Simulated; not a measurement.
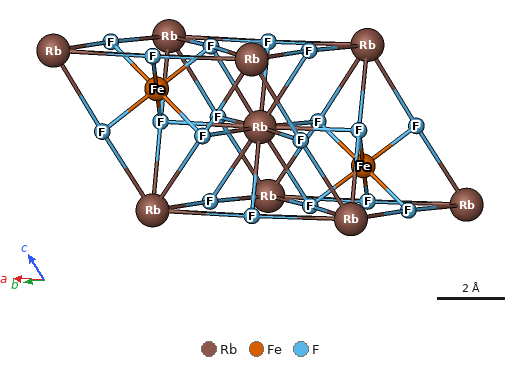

**Figure 1.** The structure as given in the input (ball-and-stick view of the cell of the calculation, seen at an oblique angle).

RbFeF3: geometry relaxation (part 1 of 3)

System: RbFeF3 (10 atoms in the cell).
Method: DFT, PBE, plane waves, PAW, Ueff = 4 eV on Fe d, spin-polarised.

The structure derives from a Materials Project entry.

## Input file
```yaml
crystal:
  lattice:
    - [0.0, 4.2444941431, 4.2444941431]
    - [4.2444941431, 0.0, 4.2444941431]
    - [4.2444941431, 4.2444941431, 0.0]
  atoms:
    - { symbol: Rb, position: [0.0019334012, -0.0017556638, -0.0021111386] }
    - { symbol: Fe, position: [0.25, 0.25, 0.25], spin: 3.83 }
    - { symbol: F, position: [0.5105043966, -0.0106761142, -0.0103326791] }
    - { symbol: F, position: [0.0024311672, 0.4921696297, 0.0079674727] }
    - { symbol: F, position: [0.0025682696, 0.0078303703, 0.4920325273] }
    - { symbol: Rb, position: [0.4980665988, 0.5017556638, 0.5021111386] }
    - { symbol: Fe, position: [0.75, 0.75, 0.75], spin: -3.79 }
    - { symbol: F, position: [0.9894956034, 0.5106761142, 0.5103326791] }
    - { symbol: F, position: [0.4975688328, 1.0078303703, 0.4920325273] }
    - { symbol: F, position: [0.4974317304, 0.4921696297, 1.0079674727] }
basis:
  ecutwfc: 300
  ecutrho_ratio: 4
kpoints:
  mp_grid: { grid: [4, 4, 4] }
hamiltonian:
  xc: pbe
  hubbard:
    sites:
      - { species: Fe, l: d, u_eff: 4.0, starting_ns: start.occupation_matrices }
    ns_hold: { iters: 6 }
scf:
  occupations: { method: gaussian, width: 0.05 }
  lower_state_search: "off"
output:
  forces: true
  stress: true
  eigenvalues: true
  populations: true
magnetization:
  spin_polarized: true
relax:
  f_tol: 0.01
  max_steps: 40
  cell: { stress_tol: 0.1, fix: [volume] }
```

Hardware: 2 threads of Intel Xeon @ 2.50GHz (Skylake/Cascade Lake), 64 GiB of memory available, shared host.

Run as:
```bash
dft run input.yaml --threads 2 --pin off --max-ram 5120MiB --backend cpu --events-out ev --progress --plain --runs-dir out
```

## Output
```
Warning: basis.ecutwfc = 300 eV is below the records' recommended 420 eV, and the density's cutoff is lower with it unless basis.ecutrho_ratio is high enough to keep the records' density cutoff: compare with a run at a higher cutoff
Warning: basis.ecutrho_ratio = 4 (ecutrho = 1200 eV) is below the records' recommended 1680 eV
Rb: projections on atomic orbitals take those of the free atom [Ar 3d10] 4s2 4p6 5s1, of charge +0.00 (hamiltonian.pseudopotentials.projection_atoms); the dataset's partial waves leave at most 2.5e-6 of an orbital's norm unspanned inside its sphere
Fe: projections on atomic orbitals take those of the free atom [Ne] 3s2 3p6 3d6 4s2, of charge +0.00 (hamiltonian.pseudopotentials.projection_atoms); the dataset's partial waves leave at most 1.1e-6 of an orbital's norm unspanned inside its sphere
F: projections on atomic orbitals take those of the free atom [He] 2s2 2p5, of charge +0.00 (hamiltonian.pseudopotentials.projection_atoms); the dataset's partial waves leave at most 1.6e-8 of an orbital's norm unspanned inside its sphere
hamiltonian.hubbard.sites[].starting_ns: atoms 1, 6 take their starting occupation matrices from start.occupation_matrices, whose run converged (SHA-256 )
Engine: dft, x86_64-unknown-linux-gnu
Pseudopotentials: kind: paw
Pseudopotential: Rb, paw, valence charge 9, recommended cutoff 420 eV (normal), Rb.paw
Pseudopotential: Fe, paw, valence charge 16, recommended cutoff 420 eV (normal), Fe.paw
Pseudopotential: F, paw, valence charge 7, recommended cutoff 420 eV (normal), F.paw
Functional definition: PBE
  parameter kappa = 0.804
  parameter beta = 0.06672455060314922
  exchange = pbe_x(kappa = kappa, mu = beta*pi^2/3)
  correlation = pbe_c(beta = beta)
Crystal: 10 atoms, lattice volume = 152.935 Å³
Basis set: ecut = 300 eV, 1807 PW (Γ), exchange–correlation on 72×72×72 points (8 copies of the dense FFT grid, shifted against one another)
Bands: 60, of which v1, the nominal top of the filled ones, is band 46 counted from 1 (45 counted from 0)
Symmetry: 4 space group operations
Space group: C2/m (ITA 12), of the structure as read, at distance tolerance 5.3e-5 Å
Magnetic group: BNS 12.58 (UNI 65), of the structure as read, at distance tolerance 5.3e-5 Å
k-points: 24 of 64
Non-local potential: Rb, projectors of the file, l = 0: 3, l = 1: 2, l = 2: 2
Non-local potential: Fe, projectors of the file, l = 0: 3, l = 1: 2, l = 2: 3, l = 3: 1
Non-local potential: F, projectors of the file, l = 0: 2, l = 1: 2, l = 2: 1
PAW form: soft (Blöchl's): semilocal exchange-correlation on the pseudo side does not see the compensation charge
PAW one-centre angular grid: Rb, 110 points (default); XC on 64 Gauss nodes
PAW one-centre angular grid: Fe, 590 points (default); XC on 64 Gauss nodes
PAW one-centre angular grid: F, 110 points (default); XC on 64 Gauss nodes
Initial density: superposition of atomic densities (chi_scale 0.1, normalization cell, long waves kept (reshape's long-wave potential 0.00 eV rms))
Starting moments: Σ|m| = 7.62 μB on 2 of 10 sites
Initial wavefunctions: pseudopotential atomic-orbital guess
Functional: x = pbe(κ = 0.804, μ = 0.2195149727645171), c = pbe(β = 0.06672455060314922)
SCF iter   1: F=—  HF=-20375.272410 eV  |F-HF|=—  |Δ(HF+E_count)|=         —  Δρ=2.96e-1 (↑2.94e-1 ↓2.96e-1)  dr2=3.91e2  dr2_m=2.70e1  M=-0.015 μB ∫|m|=1.475 μB  β_m=0.30  ethr=3.10e-3  ⟨swp⟩=6.3  Hψ=11026  notcnv=0  defer=73
preconditioner: auto → Kerker (q_TF=auto, 2.507 Å⁻¹)  [metal: Δε(μ)=0.004 eV  Ē_g=13.196 eV  σ=0.050 eV  W_gap=0.04  n_scr=50 (ndim 8)  ℏωp=25.5 eV  f_vac=0.008  D(μ)=19.93/eV (n_scr^D=306)]
spin=Collinear: Kerker preconditioning applied to the charge; magnetization (m = ρ↑ − ρ↓) channel mixes plain (no charge-response kernel on spin).
SCF iter   2: F=—  HF=-20348.809473 eV  |F-HF|=—  |Δ(HF+E_count)|=    2.65e1  Δρ=8.22e-2 (↑8.22e-2 ↓8.16e-2)  dr2=1.32e1  dr2_m=3.48e0  M=0.000 μB ∫|m|=7.723 μB  β_m=1.00  ethr=3.10e-3  ⟨swp⟩=4.1  Hψ=8738  notcnv=0  defer=214
preconditioner: auto → Resta (q_TF=auto, 2.507 Å⁻¹)  ε∞=3.9  [insulator: Δε(μ)=1.392 eV  Ē_g=14.869 eV  σ=0.050 eV  W_gap=1.00  n_scr=50 (ndim 8)  ℏωp=25.5 eV  f_vac=0.006  D(μ)=0.00/eV (n_scr^D=0)  ε∞_Penn≈3.9]
spin=Collinear: Resta preconditioning applied to the charge; magnetization (m = ρ↑ − ρ↓) channel mixes plain (no charge-response kernel on spin).
SCF iter   3: F=—  HF=-20345.896198 eV  |F-HF|=—  |Δ(HF+E_count)|=    2.91e0  Δρ=3.72e-2 (↑3.72e-2 ↓3.72e-2)  dr2=4.56e0  dr2_m=4.69e-2  M=0.000 μB ∫|m|=7.790 μB  β_m=1.00  ethr=3.10e-3  ⟨swp⟩=3.1  Hψ=6038  notcnv=0  defer=385
SCF iter   4: F=—  HF=-20345.863946 eV  |F-HF|=—  |Δ(HF+E_count)|=   3.23e-2  Δρ=1.63e-2 (↑1.63e-2 ↓1.63e-2)  dr2=8.03e-1  dr2_m=7.25e-2  M=0.000 μB ∫|m|=7.727 μB  β_m=0.30  ethr=3.10e-3  ⟨swp⟩=3.9  Hψ=5976  notcnv=0  defer=448
Mixer restart at iter 4: flushing history
spin-set hold released at iteration 4 (site moments contracting): the magnetisation degrees of freedom join the quasi-Newton model from the next iteration; the mixer history was flushed
SCF iter   5: F=—  HF=-20346.088012 eV  |F-HF|=—  |Δ(HF+E_count)|=   2.24e-1  Δρ=7.90e-3 (↑7.90e-3 ↓7.89e-3)  dr2=2.28e-1  dr2_m=2.74e-2  M=0.000 μB ∫|m|=7.758 μB  β_m=0.50  ethr=8.73e-4  ⟨swp⟩=2.6  Hψ=5562  notcnv=0  defer=442
SCF iter   6: F=—  HF=-20346.460785 eV  |F-HF|=—  |Δ(HF+E_count)|=   3.73e-1  Δρ=2.99e-3 (↑2.98e-3 ↓2.99e-3)  dr2=5.01e-2  dr2_m=2.66e-3  M=0.000 μB ∫|m|=7.767 μB  β_m=0.59  ethr=2.47e-4  ⟨swp⟩=3.0  Hψ=5076  notcnv=0  defer=442
SCF iter   7: F=—  HF=-20346.485342 eV  |F-HF|=—  |Δ(HF+E_count)|=   2.46e-2  Δρ=9.37e-4 (↑9.37e-4 ↓9.37e-4)  dr2=6.97e-3  dr2_m=5.13e-5  M=0.000 μB ∫|m|=7.770 μB  β_m=0.59  ethr=5.45e-5  ⟨swp⟩=2.2  Hψ=5776  notcnv=0  defer=431
Mixer restart at iter 7: flushing history
SCF iter   8: F=—  HF=-20346.485299 eV  |F-HF|=—  |Δ(HF+E_count)|=         —  Δρ=3.64e-4 (↑3.64e-4 ↓3.62e-4)  dr2=1.10e-3  dr2_m=1.15e-5  M=0.000 μB ∫|m|=7.768 μB  β_m=0.59  ethr=7.58e-6  ⟨swp⟩=3.0  Hψ=4556  notcnv=0  defer=431
SCF iter   9: F=—  HF=-20346.485479 eV  |F-HF|=—  |Δ(HF+E_count)|=   1.80e-4  Δρ=2.22e-4 (↑2.21e-4 ↓2.22e-4)  dr2=4.30e-4  dr2_m=2.09e-6  M=0.000 μB ∫|m|=7.768 μB  β_m=0.79  ethr=1.20e-6  ⟨swp⟩=2.3  Hψ=3325  notcnv=0  defer=431
SCF iter  10: F=—  HF=-20346.485581 eV  |F-HF|=—  |Δ(HF+E_count)|=   1.02e-4  Δρ=1.55e-4 (↑1.55e-4 ↓1.52e-4)  dr2=1.00e-4  dr2_m=1.08e-6  M=0.000 μB ∫|m|=7.767 μB  β_m=0.70  ethr=4.67e-7  ⟨swp⟩=2.0  Hψ=3943  notcnv=0  defer=431
SCF iter  11: F=—  HF=-20346.485553 eV  |F-HF|=—  |Δ(HF+E_count)|=   2.77e-5  Δρ=2.40e-5 (↑2.40e-5 ↓2.36e-5)  dr2=2.70e-6  dr2_m=2.85e-8  M=0.000 μB ∫|m|=7.767 μB  β_m=0.79  ethr=1.09e-7  ⟨swp⟩=2.0  Hψ=4078  notcnv=0  defer=431
SCF iter  12: F=—  HF=-20346.485555 eV  |F-HF|=—  |Δ(HF+E_count)|=   2.19e-6  Δρ=1.37e-5 (↑1.37e-5 ↓1.30e-5)  dr2=5.48e-7  dr2_m=3.63e-8  M=0.000 μB ∫|m|=7.767 μB  β_m=0.70  ethr=2.94e-9  ⟨swp⟩=2.0  Hψ=4704  notcnv=0  defer=431
iter 13 did not close the SCF: its close was put off until two iterations running show no level that it waits for move by more than its bar (scf_convergence_deferred on its scf_iter line)
SCF iter  13: F=-20346.485555 eV  HF=-20346.485555 eV  |F-HF|=6.95e-8  |Δ(HF+E_count)|=   3.21e-8  Δρ=5.55e-6 (↑5.55e-6 ↓1.89e-6)  dr2=3.15e-8  dr2_m=1.07e-8  M=0.000 μB ∫|m|=7.767 μB  β_m=0.85  ethr=1.09e-10  ⟨swp⟩=11.0  Hψ=15393  notcnv=0
iter 14 did not close the SCF: its close was put off until two iterations running show no level that it waits for move by more than its bar (scf_convergence_deferred on its scf_iter line)
SCF iter  14: F=-20346.485555 eV  HF=-20346.485555 eV  |F-HF|=2.89e-8  |Δ(HF+E_count)|=   1.53e-7  Δρ=5.10e-6 (↑5.10e-6 ↓9.08e-7)  dr2=1.15e-8  dr2_m=9.12e-9  M=0.000 μB ∫|m|=7.767 μB  β_m=0.92  ethr=3.42e-11  ⟨swp⟩=2.5  Hψ=8717  notcnv=0
SCF iter  15: F=-20346.485555 eV  HF=-20346.485555 eV  |F-HF|=2.73e-8  |Δ(HF+E_count)|=   7.16e-8  Δρ=4.92e-6 (↑4.92e-6 ↓5.82e-7)  dr2=9.70e-9  dr2_m=8.55e-9  M=0.000 μB ∫|m|=7.767 μB  ethr=1.25e-11  ⟨swp⟩=1.5  Hψ=8125  notcnv=0
SCF 1 converged in 15 iterations: F = -20346.485555 eV  dr2 = 9.70e-9
  greatest PAW one-centre occupation: 1.007 electrons in one spin orbital (limit 2), on the Fe atom at site 1 (counted from 0), in its partial waves of l = 1
relax step   1: F+E_penalty+E_count = -20346.48555535 eV  Δ(F+E_penalty+E_count) = +0.000e0 eV  max|allowed force component| = 4.907e-2 eV/Å  Δτ_max = 0.0000 Å  P = +1.321 GPa  Ω = 152.935 Å³  fix = [volume]  reactions: volume +1.321 GPa  (15 SCF iters, dr2 threshold 1.00e-7 eV, accepted)
Basis set: ecut = 300 eV, 1819 PW (Γ), exchange–correlation on 72×72×72 points (8 copies of the dense FFT grid, shifted against one another)
Initial density: handed on by an earlier stage of this run
Starting moments: Σ|m| = 7.62 μB on 2 of 10 sites; this step starts from the density that it was given
Initial wavefunctions: those handed on with the density
iter 1 solved again at ethr=1.28e-6 eV; its pass at ethr=3.10e-3 eV (dr2=1.17e-3 eV) is discarded
SCF iter   1: F=—  HF=-20346.473317 eV  |F-HF|=—  |Δ(HF+E_count)|=         —  Δρ=1.03e-3 (↑1.03e-3 ↓9.86e-4)  dr2=1.29e-3  dr2_m=3.72e-4  M=0.000 μB ∫|m|=7.768 μB  β_m=0.30  ethr=1.28e-6  ⟨swp⟩=3.1  Hψ=13217  notcnv=0
preconditioner: auto → Resta (q_TF=auto, 2.507 Å⁻¹)  ε∞=3.8  [insulator: Δε(μ)=3.611 eV  Ē_g=15.626 eV  σ=0.050 eV  W_gap=1.00  n_scr=50 (ndim 8)  ℏωp=26.2 eV  f_vac=0.057  D(μ)=0.00/eV (n_scr^D=0)  ε∞_Penn≈3.8]
spin=Collinear: Resta preconditioning applied to the charge; magnetization (m = ρ↑ − ρ↓) channel mixes plain (no charge-response kernel on spin).
SCF iter   2: F=—  HF=-20346.473927 eV  |F-HF|=—  |Δ(HF+E_count)|=   6.09e-4  Δρ=7.27e-4 (↑7.27e-4 ↓6.80e-4)  dr2=5.68e-4  dr2_m=1.96e-4  M=0.000 μB ∫|m|=7.768 μB  β_m=0.59  ethr=1.28e-6  ⟨swp⟩=2.0  Hψ=3396  notcnv=0
SCF iter   3: F=—  HF=-20346.474646 eV  |F-HF|=—  |Δ(HF+E_count)|=   7.19e-4  Δρ=1.46e-4 (↑1.46e-4 ↓1.39e-4)  dr2=5.28e-5  dr2_m=3.90e-6  M=0.000 μB ∫|m|=7.768 μB  β_m=0.57  ethr=6.18e-7  ⟨swp⟩=2.0  Hψ=4808  notcnv=0
SCF iter   4: F=—  HF=-20346.474658 eV  |F-HF|=—  |Δ(HF+E_count)|=   1.15e-5  Δρ=2.71e-5 (↑2.68e-5 ↓2.71e-5)  dr2=3.20e-6  dr2_m=1.52e-7  M=0.000 μB ∫|m|=7.768 μB  β_m=0.77  ethr=5.74e-8  ⟨swp⟩=2.0  Hψ=5048  notcnv=0
SCF iter   5: F=—  HF=-20346.474660 eV  |F-HF|=—  |Δ(HF+E_count)|=   2.14e-6  Δρ=1.45e-5 (↑1.45e-5 ↓1.29e-5)  dr2=6.94e-7  dr2_m=1.27e-8  M=0.000 μB ∫|m|=7.768 μB  β_m=0.72  ethr=3.48e-9  ⟨swp⟩=2.0  Hψ=4222  notcnv=0
SCF iter   6: F=—  HF=-20346.474660 eV  |F-HF|=—  |Δ(HF+E_count)|=   3.33e-8  Δρ=3.93e-6 (↑3.93e-6 ↓3.28e-6)  dr2=5.25e-8  dr2_m=1.21e-9  M=0.000 μB ∫|m|=7.768 μB  β_m=0.79  ethr=7.54e-10  ⟨swp⟩=2.0  Hψ=4464  notcnv=0
SCF iter   7: F=—  HF=-20346.474660 eV  |F-HF|=—  |Δ(HF+E_count)|=   2.80e-8  Δρ=1.45e-6 (↑1.37e-6 ↓1.45e-6)  dr2=8.64e-9  dr2_m=2.05e-10  M=0.000 μB ∫|m|=7.768 μB  β_m=0.79  ethr=5.71e-11  ⟨swp⟩=2.8  Hψ=8559  notcnv=0
Mixer restart at iter 7: flushing history
SCF iter   8: F=—  HF=-20346.474660 eV  |F-HF|=—  |Δ(HF+E_count)|=         —  Δρ=1.46e-6 (↑1.39e-6 ↓1.46e-6)  dr2=8.32e-9  dr2_m=2.78e-10  M=0.000 μB ∫|m|=7.768 μB  β_m=0.79  ethr=9.39e-12  ⟨swp⟩=1.0  Hψ=2864  notcnv=0
SCF iter   9: F=—  HF=-20346.474780 eV  |F-HF|=—  |Δ(HF+E_count)|=   1.20e-4  Δρ=1.82e-4 (↑1.82e-4 ↓7.87e-6)  dr2=1.19e-5  dr2_m=1.16e-5  M=0.000 μB ∫|m|=7.768 μB  β_m=0.53  ethr=9.04e-12  ⟨swp⟩=3.6  Hψ=6772  notcnv=0
SCF iter  10: F=—  HF=-20346.474828 eV  |F-HF|=—  |Δ(HF+E_count)|=   4.85e-5  Δρ=1.87e-4 (↑1.87e-4 ↓9.01e-6)  dr2=1.33e-5  dr2_m=1.23e-5  M=0.000 μB ∫|m|=7.768 μB  β_m=0.10  ethr=9.04e-12  ⟨swp⟩=3.2  Hψ=7234  notcnv=0
SCF iter  11: F=—  HF=-20346.474824 eV  |F-HF|=—  |Δ(HF+E_count)|=   4.28e-6  Δρ=6.83e-5 (↑6.83e-5 ↓5.66e-6)  dr2=2.06e-6  dr2_m=1.65e-6  M=0.000 μB ∫|m|=7.768 μB  β_m=0.12  ethr=9.04e-12  ⟨swp⟩=3.4  Hψ=7240  notcnv=0
SCF iter  12: F=—  HF=-20346.474868 eV  |F-HF|=—  |Δ(HF+E_count)|=   4.37e-5  Δρ=2.82e-5 (↑2.82e-5 ↓9.56e-6)  dr2=8.07e-7  dr2_m=2.71e-7  M=0.000 μB ∫|m|=7.768 μB  β_m=0.48  ethr=9.04e-12  ⟨swp⟩=1.4  Hψ=10886  notcnv=0
SCF iter  13: F=—  HF=-20346.474963 eV  |F-HF|=—  |Δ(HF+E_count)|=   9.56e-5  Δρ=1.42e-5 (↑1.42e-5 ↓8.70e-6)  dr2=4.29e-7  dr2_m=5.41e-8  M=0.000 μB ∫|m|=7.768 μB  β_m=0.88  ethr=9.04e-12  ⟨swp⟩=6.8  Hψ=12641  notcnv=0
iter 14 did not close the SCF: its close was put off until two iterations running show no level that it waits for move by more than its bar (scf_convergence_deferred on its scf_iter line)
SCF iter  14: F=-20346.474985 eV  HF=-20346.474985 eV  |F-HF|=7.61e-8  |Δ(HF+E_count)|=   2.16e-5  Δρ=7.48e-6 (↑7.48e-6 ↓4.79e-6)  dr2=4.76e-8  dr2_m=2.50e-8  M=0.000 μB ∫|m|=7.768 μB  β_m=0.94  ethr=9.04e-12  ⟨swp⟩=6.2  Hψ=11957  notcnv=0
SCF iter  15: F=-20346.474985 eV  HF=-20346.474985 eV  |F-HF|=4.94e-8  |Δ(HF+E_count)|=   1.85e-7  Δρ=6.97e-6 (↑6.97e-6 ↓4.60e-6)  dr2=4.12e-8  dr2_m=2.10e-8  M=0.000 μB ∫|m|=7.768 μB  ethr=9.04e-12  ⟨swp⟩=1.0  Hψ=8144  notcnv=0
SCF 2 converged in 15 iterations: F = -20346.474985 eV  dr2 = 4.12e-8
[... from here on the iterations of each SCF are left out, up to the last one ...]
```

The run behind this (10 atoms in its input) took 6.2 min of wall time on 2 threads of Intel Xeon Platinum 8259CL (Skylake/Cascade Lake). The machine was shared with other jobs. The program was a development build.
